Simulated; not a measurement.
# K3GaF6: normal modes

The task, for K3GaF6: relax the cell and get the zone-centre phonons.

Computed with an electronic-structure code (DFT PBE, scalar-relativistic, plane waves, PAW, unless a step's input says otherwise).

2 further runs of the same task are left out: 2 that didn't finish.

### Step 1. The starting structure

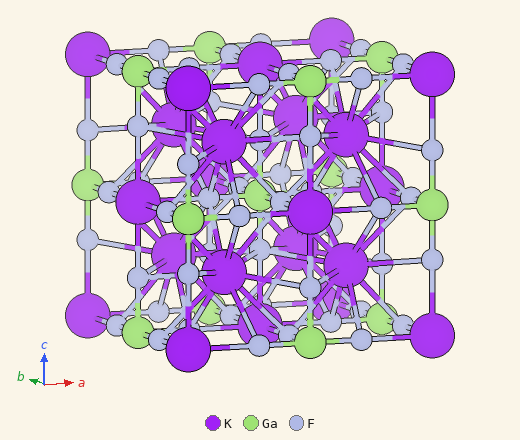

Start, viewed slightly off an axis; potassium purple, gallium green, fluorine light blue. Atoms on the faces are drawn again on the opposite ones. The cell drawn here is the conventional one.

Structure file:

```cif
data_structure
_symmetry_space_group_name_H-M 'Fm-3m'
_symmetry_Int_Tables_number 225
_cell_length_a 8.6649
_cell_length_b 8.6649
_cell_length_c 8.6649
_cell_angle_alpha 90.000
_cell_angle_beta 90.000
_cell_angle_gamma 90.000
_cell_volume 650.56
loop_
_atom_site_label
_atom_site_type_symbol
_atom_site_symmetry_multiplicity
_atom_site_Wyckoff_symbol
_atom_site_fract_x
_atom_site_fract_y
_atom_site_fract_z
_atom_site_occupancy
K1 K 8 c 0.25000 0.75000 0.75000 1
K2 K 4 a 0.00000 0.00000 0.00000 1
Ga1 Ga 4 b 0.50000 0.00000 0.00000 1
F1 F 24 e 0.29020 0.00000 0.00000 1
```

The structure comes from the Crystallography Open Database.

### Step 2. Quick check of gap, pressure and forces

input.yaml reads:

```yaml
crystal:
  lattice:
    - [0.0, 4.33245, 4.33245]
    - [4.33245, 0.0, 4.33245]
    - [4.33245, 4.33245, 0.0]
  atoms:
    - { symbol: K, position: [0.25, 0.25, 0.25] }
    - { symbol: K, position: [0.75, 0.75, 0.75] }
    - { symbol: K, position: [0.0, 0.0, 0.0] }
    - { symbol: Ga, position: [0.5, 0.5, 0.5] }
    - { symbol: F, position: [0.7098, 0.2902, 0.2902] }
    - { symbol: F, position: [0.2902, 0.7098, 0.2902] }
    - { symbol: F, position: [0.2902, 0.7098, 0.7098] }
    - { symbol: F, position: [0.7098, 0.2902, 0.7098] }
    - { symbol: F, position: [0.2902, 0.2902, 0.7098] }
    - { symbol: F, position: [0.7098, 0.7098, 0.2902] }
basis:
  ecutwfc: 420
kpoints:
  mp_grid: { grid: [4, 4, 4] }
hamiltonian:
  xc: pbe
scf:
  occupations: { method: gaussian, width: 0.1 }
output:
  forces: true
  stress: true
  eigenvalues: true
```

Run with:

```
dft run input.yaml --threads 2 --pin off --max-ram 5120MiB --backend cpu --events-out ev --progress --plain --runs-dir out
```

Standard output:

```text
Warning: RAYON_NUM_THREADS=2 ignored (pool sized by the plan → 2); use --threads N
Engine: dft, aarch64-unknown-linux-gnu
Pseudopotentials: kind: paw
Pseudopotential: K, paw, valence charge 9, recommended cutoff 420 eV (normal), K.paw
Pseudopotential: Ga, paw, valence charge 13, recommended cutoff 420 eV (normal), Ga.paw
Pseudopotential: F, paw, valence charge 7, recommended cutoff 420 eV (normal), F.paw
Functional definition: PBE
  parameter kappa = 0.804
  parameter beta = 0.06672455060314922
  exchange = pbe_x(kappa = kappa, mu = beta*pi^2/3)
  correlation = pbe_c(beta = beta)
Crystal: 10 atoms, lattice volume = 162.641 Å³
Basis set: ecut = 420 eV, 3143 PW (Γ), exchange–correlation on 90×90×90 points (8 copies of the dense FFT grid, shifted against one another)
Bands: 51, of which v1, the nominal top of the filled ones, is band 41 counted from 1 (40 counted from 0)
Symmetry: 48 space group operations
Space group: Fm-3m (ITA 225), of the structure as read, at distance tolerance 5.5e-5 Å
k-points: 8 of 64
Non-local potential: K, projectors of the file, l = 0: 3, l = 1: 2, l = 2: 2
Non-local potential: Ga, projectors of the file, l = 0: 2, l = 1: 2, l = 2: 3, l = 3: 1
Non-local potential: F, projectors of the file, l = 0: 2, l = 1: 2, l = 2: 1
PAW form: soft (Blöchl's): semilocal exchange-correlation on the pseudo side does not see the compensation charge
PAW one-centre angular grid: K, 110 points (default); XC on 64 Gauss nodes
PAW one-centre angular grid: Ga, 590 points (default); XC on 64 Gauss nodes
PAW one-centre angular grid: F, 110 points (default); XC on 64 Gauss nodes
Initial density: superposition of atomic densities (neutral atoms: chi_scale 0, normalization atom), corrected by the library's trained network
Initial wavefunctions: pseudopotential atomic-orbital guess
Functional: x = pbe(κ = 0.804, μ = 0.2195149727645171), c = pbe(β = 0.06672455060314922)
SCF iter   1: F=—  HF=-13257.105330 eV  |F-HF|=—  |Δ(HF+E_count)|=         —  Δρ=5.75e-4  dr2=1.91e-4  ethr=1.77e-3  ⟨swp⟩=9.5  Hψ=1965  notcnv=0  defer=1
preconditioner: auto → Resta (q_TF=auto, 2.434 Å⁻¹)  ε∞=3.0  [insulator: Δε(μ)=6.226 eV  Ē_g=18.724 eV  σ=0.100 eV  W_gap=1.00  n_scr=50 (ndim 8)  ℏωp=26.4 eV  f_vac=0.152  D(μ)=0.00/eV (n_scr^D=0)  ε∞_Penn≈3.0]
SCF iter   2: F=—  HF=-13257.105796 eV  |F-HF|=—  |Δ(HF+E_count)|=   4.66e-4  Δρ=2.91e-4  dr2=6.17e-5  ethr=2.32e-7  ⟨swp⟩=2.0  Hψ=799  notcnv=0  defer=2
SCF iter   3: F=—  HF=-13257.106194 eV  |F-HF|=—  |Δ(HF+E_count)|=   3.98e-4  Δρ=1.37e-4  dr2=1.26e-5  ethr=7.53e-8  ⟨swp⟩=2.0  Hψ=555  notcnv=0
automatic band count: iteration 3 solves 50 bands in place of 51: the levels show a gap, and the empty bands left out lie too high to hold charge; the band table lists the bands solved (type scf.n_extra_bands for more)
SCF iter   4: F=—  HF=-13257.106267 eV  |F-HF|=—  |Δ(HF+E_count)|=   7.22e-5  Δρ=6.00e-5  dr2=3.31e-6  ethr=1.54e-8  ⟨swp⟩=2.0  Hψ=637  notcnv=0
SCF iter   5: F=—  HF=-13257.106279 eV  |F-HF|=—  |Δ(HF+E_count)|=   1.23e-5  Δρ=2.15e-5  dr2=7.84e-7  ethr=4.03e-9  ⟨swp⟩=2.0  Hψ=665  notcnv=0
SCF iter   6: F=-13257.106279 eV  HF=-13257.106279 eV  |F-HF|=7.25e-9  |Δ(HF+E_count)|=   4.84e-7  Δρ=4.35e-6  dr2=6.18e-8  ethr=1.22e-10  ⟨swp⟩=4.4  Hψ=1615  notcnv=0
SCF 1 converged in 6 iterations: F = -13257.106279 eV  dr2 = 6.18e-8
SCF converged after 6 iterations
Free energy (F): -13257.106279 eV
Harris-Foulkes:  -13257.106279 eV  (|F-HF|=7.25e-9)
Internal energy: -13257.106279 eV  (E = F + TS)
E sigma→0 (E₀):  -13257.106279 eV
Fermi energy:    4.790375 eV
--- Per-component energies (eV) ---
  E_band       = -580.870077
  E_kinetic    = 2128.758874
  E_local      = -8397.881438  (includes V_loc(G=0)·N_el)
  E_nonlocal   = 916.909229
  E_hartree    = 3429.801736
  E_xc         = -956.170868
  E_vxc        = -1170.527628  (∫ρ·V_xc dr)
  E_paw        = -5552.072241  (= ΣΔE_a)
  E_vpaw       = -917.733732  (= ΣTr[D̂ρ^β])
  E_aug_tail   = 0.012320  (compensation charges beyond the density's cutoff)
  E_ewald      = -4826.463892
  E_smearing   = -0.000000  (= −TS)
  E_closure    = -0.000000  (closes the sum)
  Σ components = -13257.106279   (vs F -13257.106279, Δ=0.00e0)
--- Forces (eV/Å), atoms counted from 1 ---
  atom   1  K      0.00000000    -0.00000000    -0.00000000
  atom   2  K      0.00000000     0.00000000     0.00000000
  atom   3  K      0.00000000    -0.00000000     0.00000000
  atom   4  Ga     0.00000000    -0.00000000    -0.00000000
  atom   5  F     -2.19183635    -0.00000000    -0.00000000
  atom   6  F      0.00000000    -2.19183635     0.00000000
  atom   7  F      2.19183635     0.00000000     0.00000000
  atom   8  F     -0.00000000     2.19183635     0.00000000
  atom   9  F      0.00000000     0.00000000    -2.19183635
  atom  10  F      0.00000000    -0.00000000     2.19183635
  max |Σ_I F_I| component: 4.44e-16 eV/Å
--- Stress (GPa, compression-positive) ---
        8.084368      -0.000000       0.000000
       -0.000000       8.084368      -0.000000
       -0.000000       0.000000       8.084368
  P = ⅓ Tr σ = 8.0844 GPa (80.844 kbar)
--- Band table (eV; the first three rows and the last of 8) ---
  k-point 0: bands = ["-24.9783", "-24.9617", "-23.8841", "-18.8377", "-18.1445", "-18.1445", "-18.1445", "-18.0317", "-18.0317", "-8.5701", "-8.5701", "-8.5701", "-8.4470", "-8.4470", "-8.4470", "-8.3665", "-8.3665", "-8.3442", "-8.3442", "-8.3442", "-7.4559", "-7.4559", "-7.4559", "-3.0190", "-0.8633", "-0.8633", "-0.8633", "0.0606", "0.0606", "0.0606", "1.0332", "1.0332", "1.0332", "1.1262", "1.1262", "1.1262", "1.2542", "1.2542", "1.6765", "1.6765", "1.6765", "7.9024", "10.9786", "10.9786", "11.6459", "11.6459", "11.6459", "11.9505", "11.9505", "11.9505"]
  k-point 1: bands = ["-24.9751", "-24.9635", "-23.8842", "-18.8525", "-18.1363", "-18.1363", "-18.1344", "-18.0410", "-18.0410", "-8.5579", "-8.5579", "-8.5262", "-8.4766", "-8.4766", "-8.4340", "-8.3872", "-8.3872", "-8.3611", "-8.3409", "-8.3409", "-7.4895", "-7.3893", "-7.3893", "-2.8625", "-0.9989", "-0.9414", "-0.9414", "0.0549", "0.1117", "0.1117", "0.9105", "0.9383", "0.9383", "1.0612", "1.0612", "1.0652", "1.3923", "1.3923", "1.6233", "1.6233", "1.6402", "8.5417", "11.2583", "11.2583", "11.3402", "11.7548", "11.8780", "11.8780", "11.9603", "11.9603"]
  k-point 2: bands = ["-24.9688", "-24.9686", "-23.8843", "-18.8669", "-18.1260", "-18.1260", "-18.1247", "-18.0522", "-18.0522", "-8.5663", "-8.5663", "-8.4557", "-8.4557", "-8.4380", "-8.4358", "-8.4355", "-8.4355", "-8.4107", "-8.3352", "-8.3352", "-7.5180", "-7.3268", "-7.3268", "-2.6835", "-1.1580", "-1.0168", "-1.0168", "0.0637", "0.1763", "0.1763", "0.6918", "0.8256", "0.8256", "1.0535", "1.0535", "1.1015", "1.4525", "1.4525", "1.5938", "1.5938", "1.5996", "9.9341", "10.0389", "11.7470", "11.7470", "11.8252", "11.8252", "11.8789", "12.1945", "12.1945"]
  k-point 7: bands = ["-24.9682", "-24.9682", "-23.8845", "-18.8579", "-18.1487", "-18.1487", "-18.1278", "-18.0440", "-18.0292", "-8.5223", "-8.5016", "-8.4821", "-8.4821", "-8.4746", "-8.4099", "-8.3864", "-8.3864", "-8.3848", "-8.3495", "-8.3420", "-7.4583", "-7.4583", "-7.3833", "-2.8470", "-1.0690", "-0.8608", "-0.8608", "0.0592", "0.0592", "0.2737", "0.9149", "0.9149", "0.9514", "0.9555", "0.9598", "0.9598", "1.1418", "1.4168", "1.4302", "1.5690", "1.5690", "10.6581", "10.6581", "10.9087", "11.1028", "11.8419", "11.8419", "12.1608", "12.5948", "12.6947"]
```

Run time: 1.9 s. Hardware: 2 threads of Arm Neoverse V2, shared host; peak memory 0.45 GiB.

Read-out: pressure 8.1 GPa, largest force 2.19 eV/Å, gap on this mesh 6.23 eV. With stress or forces this large, a rough relaxation on a coarse mesh goes ahead of the careful one.

(Continued in part 2 of 4.)
